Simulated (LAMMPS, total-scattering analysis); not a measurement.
# (K0.20,Cs0.80)(Br0.44,I0.56): what went wrong in the second run?

Both are classical molecular dynamics (LAMMPS) with the Lennard-Jones and Coulomb ion parameters for SPC/E (Joung and Cheatham, J. Phys. Chem. B 112, 9020 (2008)), full charges. The totals are in Faber–Ziman form. Below 4 Å⁻¹ the partials are summed on the cell's own reciprocal vectors (from 0.17 Å⁻¹) and folded with a Gaussian of σ = 0.07 Å⁻¹; above it they are transforms of g(r) out to 16.0 Å, tapered over the last 40 %. X-rays take neutral-atom form factors, neutrons coherent lengths (K 3.67, Cs 5.42, Br 6.79, I 5.28 fm). G(r) = 4πrρ₀[g(r) − 1] carries the resolution of a Lorch-windowed transform up to 30 Å⁻¹. The patterns are simulated, not measured. These ion parameters were fitted for water; with full charges and no polarisation the melts tend to be sluggish and to freeze at too high a temperature.

## First run

Contents of in.lmp:

```
# melt and quench of (K0.20,Cs0.80)(Br0.44,I0.56)
units metal
atom_style charge
boundary p p p
region box block 0 32.3079 0 32.3079 0 32.3079
create_box 4 box
mass 1 39.0983   # K
mass 2 132.9055   # Cs
mass 3 79.9040   # Br
mass 4 126.9045   # I
create_atoms 1 random 60 3982 NULL overlap 2.2 maxtry 2000
create_atoms 2 random 240 3989 NULL overlap 2.2 maxtry 2000
create_atoms 3 random 133 3996 NULL overlap 2.2 maxtry 2000
create_atoms 4 random 167 4003 NULL overlap 2.2 maxtry 2000
pair_style lj/cut/coul/long 9.0
pair_modify mix arithmetic tail yes
pair_coeff 1 1 0.018634 2.8384   # K
pair_coeff 2 2 0.003897 3.6010   # Cs
pair_coeff 3 3 0.001169 4.9017   # Br
pair_coeff 4 4 0.001855 5.2011   # I
set type 1 charge 1
set type 2 charge 1
set type 3 charge -1
set type 4 charge -1
kspace_style pppm 1.0e-4
neigh_modify delay 0 every 1 check yes
thermo_style custom step time temp pe press density
thermo_modify norm yes
timestep 0.002
thermo 100
minimize 1e-4 1e-4 200 2000
reset_timestep 0
velocity all create 1800 3983 mom yes dist gaussian
fix lim all nve/limit 0.05
fix lan all langevin 1800 1800 0.2 3984 zero yes
thermo 500
run 1000 post no
unfix lim
unfix lan
thermo 1333
fix md all nvt temp 1800 1800 0.2
run 4000 post no
unfix md
thermo 500
fix md all nvt temp 1800 1700 0.2
run 1000 post no
unfix md
thermo 100
fix md all npt temp 1700 1600 0.2 iso 0 0 2
run 500 post no
unfix md
thermo 1250
fix md all npt temp 1600 1600 0.2 iso 0 0 2
run 2500 post no
unfix md
print "== production at 1600 K"
dump d all custom 200 s0.traj id type xu yu zu
dump_modify d sort id format float %.3f
thermo 100
fix md all npt temp 1600 1600 0.2 iso 0 0 2
run 4000 post no
unfix md
undump d
```

```console
$ lmp -in in.lmp -log none -nocite
```

```text
[a thinned log: between the lines shown up to 5 are left out unmarked, longer gaps are marked]
LAMMPS (22 Jul 2025 - Update 4)
Created orthogonal box = (0 0 0) to (32.3079 32.3079 32.3079)
Created 60 atoms
Created 240 atoms
Created 133 atoms
Created 167 atoms
PPPM initialization ...
  G vector (1/distance) = 0.30009159
  grid = 20 20 20
  estimated relative force accuracy = 8.5351621e-05
   Step          Time           Temp          PotEng         Press         Density
         0   0              0              8.1687028      1016836.3      3.253003
       100   0.2            0             -3.1566179     -1296.005       3.253003
       139   0.278          0             -3.1970497     -2764.8773      3.253003
[... 36 lines left out ...]
      9000   18             1641.9614     -2.8847671      51.028365      2.0207714
Loop time of 3.74918 s on 1 MPI rank(s) for 2500 steps with 600 atoms
== production at 1600 K (one thermo line in eight is kept)
   Step          Time           Temp          PotEng         Press         Density
      9000   18             1641.9614     -2.884572       36.749066      2.0207714
      9800   19.6           1637.8475     -2.8789495      359.29652      2.020544
     10600   21.2           1672.2701     -2.8899383      1000.3932      2.098903
     11400   22.8           1519.4407     -2.88086        144.04671      2.0754343
     12200   24.4           1524.5375     -2.8931001     -184.40464      2.1426325
     13000   26             1620.6426     -2.910728       567.22807      2.1275308
Loop time of 10.3427 s on 1 MPI rank(s) for 4000 steps with 600 atoms
```

It took 21 s on 1 thread of AMD EPYC 9R14 (Zen 4), on a shared host, peak memory 0.1 GiB.

## Second run

Contents of in.lmp:

```
# melt and quench of (K0.20,Cs0.80)(Br0.44,I0.56)
units metal
atom_style charge
boundary p p p
region box block 0 32.3079 0 32.3079 0 32.3079
create_box 4 box
mass 1 39.0983   # K
mass 2 132.9055   # Cs
mass 3 79.9040   # Br
mass 4 126.9045   # I
create_atoms 1 random 60 3984 NULL overlap 2.2 maxtry 2000
create_atoms 2 random 240 3991 NULL overlap 2.2 maxtry 2000
create_atoms 3 random 133 3998 NULL overlap 2.2 maxtry 2000
create_atoms 4 random 167 4005 NULL overlap 2.2 maxtry 2000
pair_style lj/cut/coul/long 9.0
pair_modify mix arithmetic tail yes
pair_coeff 1 1 0.018634 2.8384   # K
pair_coeff 2 2 0.003897 3.6010   # Cs
pair_coeff 3 3 0.001169 4.9017   # Br
pair_coeff 4 4 0.001855 5.2011   # I
set type 1 charge 1
set type 2 charge 1
set type 3 charge -1
set type 4 charge -1
kspace_style pppm 1.0e-4
neigh_modify delay 0 every 1 check yes
thermo_style custom step time temp pe press density
thermo_modify norm yes
timestep 0.012
thermo 100
minimize 1e-4 1e-4 200 2000
reset_timestep 0
velocity all create 1800 3985 mom yes dist gaussian
fix lim all nve/limit 0.05
fix lan all langevin 1800 1800 1.2 3986 zero yes
thermo 500
run 1000 post no
unfix lim
unfix lan
thermo 222
fix md all nvt temp 1800 1800 1.2
run 667 post no
unfix md
thermo 83
fix md all nvt temp 1800 1700 1.2
run 167 post no
unfix md
thermo 16
fix md all npt temp 1700 1600 1.2 iso 0 0 12
run 83 post no
unfix md
thermo 208
fix md all npt temp 1600 1600 1.2 iso 0 0 12
run 417 post no
unfix md
print "== production at 1600 K"
dump d all custom 33 s0.traj id type xu yu zu
dump_modify d sort id format float %.3f
thermo 16
fix md all npt temp 1600 1600 1.2 iso 0 0 12
run 660 post no
unfix md
undump d
```

```console
$ lmp -in in.lmp -log none -nocite
```

```text
[a thinned log: between the lines shown up to 5 are left out unmarked, longer gaps are marked]
LAMMPS (22 Jul 2025 - Update 4)
Created orthogonal box = (0 0 0) to (32.3079 32.3079 32.3079)
Created 60 atoms
Created 240 atoms
Created 133 atoms
Created 167 atoms
PPPM initialization ...
  G vector (1/distance) = 0.30009159
  grid = 20 20 20
  estimated relative force accuracy = 8.5351621e-05
   Step          Time           Temp          PotEng         Press         Density
         0   0              0              8.9354929      1043136.8      3.253003
       100   1.2            0             -3.1517313     -302.58414      3.253003
       141   1.692          0             -3.1950643     -2006.4975      3.253003
[... 12 lines left out ...]
   Step          Time           Temp          PotEng         Press         Density
[... 12 lines left out ...]
   Step          Time           Temp          PotEng         Press         Density
[... 12 lines left out ...]
      2334   28.008         1560.5976     -2.9630057      1622.8726      2.6529448
Loop time of 0.748251 s on 1 MPI rank(s) for 417 steps with 600 atoms
== production at 1600 K (one thermo line in eight is kept)
   Step          Time           Temp          PotEng         Press         Density
      2334   28.008         1560.5976     -2.9630051      1618.982       2.6529448
      2448   29.376         1539.6011     -2.9509223      1308.4189      2.6252155
      2576   30.912         1592.868      -2.9421737      414.07671      2.5362945
      2704   32.448         1561.8442     -2.925357       738.1591       2.4364234
      2832   33.984         1619.5072     -2.9201348      316.50717      2.3558615
      2960   35.52          1615.7589     -2.9092248      178.2557       2.2929108
Loop time of 1.15573 s on 1 MPI rank(s) for 660 steps with 600 atoms
```

It took 4.5 s on 1 thread of AMD EPYC 9R14 (Zen 4) (shared host), peak memory 0.16 GiB.

At 1600 K:

```csv
run,state,density (g/cm³),first clear X-ray maximum (Å⁻¹),its height (X-ray),first clear neutron maximum (Å⁻¹),its height (neutron),Cs–Br (Å),Br around Cs,Br around Br
first,liquid,2.083,2.11,1.18,2.12,1.18,3.18,1.48,4.45
second,liquid,2.471,2.15,1.21,2.17,1.20,3.32,1.72,5.04
```

Maxima of S(Q), first run: X-ray: 2.11 (1.18), 4.05 (1.08); neutron: 2.12 (1.18), 4.07 (1.08). Second run: X-ray: 2.15 (1.21), 3.98 (1.10); neutron: 2.17 (1.20), 4.04 (1.09).

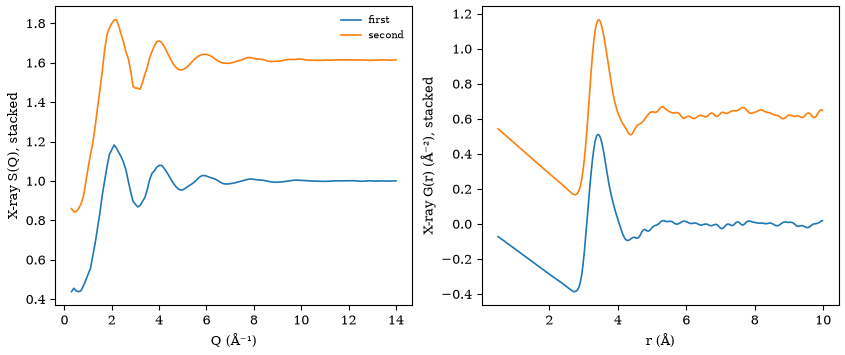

**Question.** What is wrong with the second run?

The fault: time step far too long. The fastest motions need some twenty steps a period; 1 to 2 fs serve here. It ran to the end without complaint; its density is 18.6 % from the first run's and its potential energy -43 meV an atom from it. Its numbers aren't properties of the material.

[Logs are printed without paths, hosts, clocks, repeated set-up lines and the standing remarks that a program may print on its own settings, such as how far it seeks lower states.]
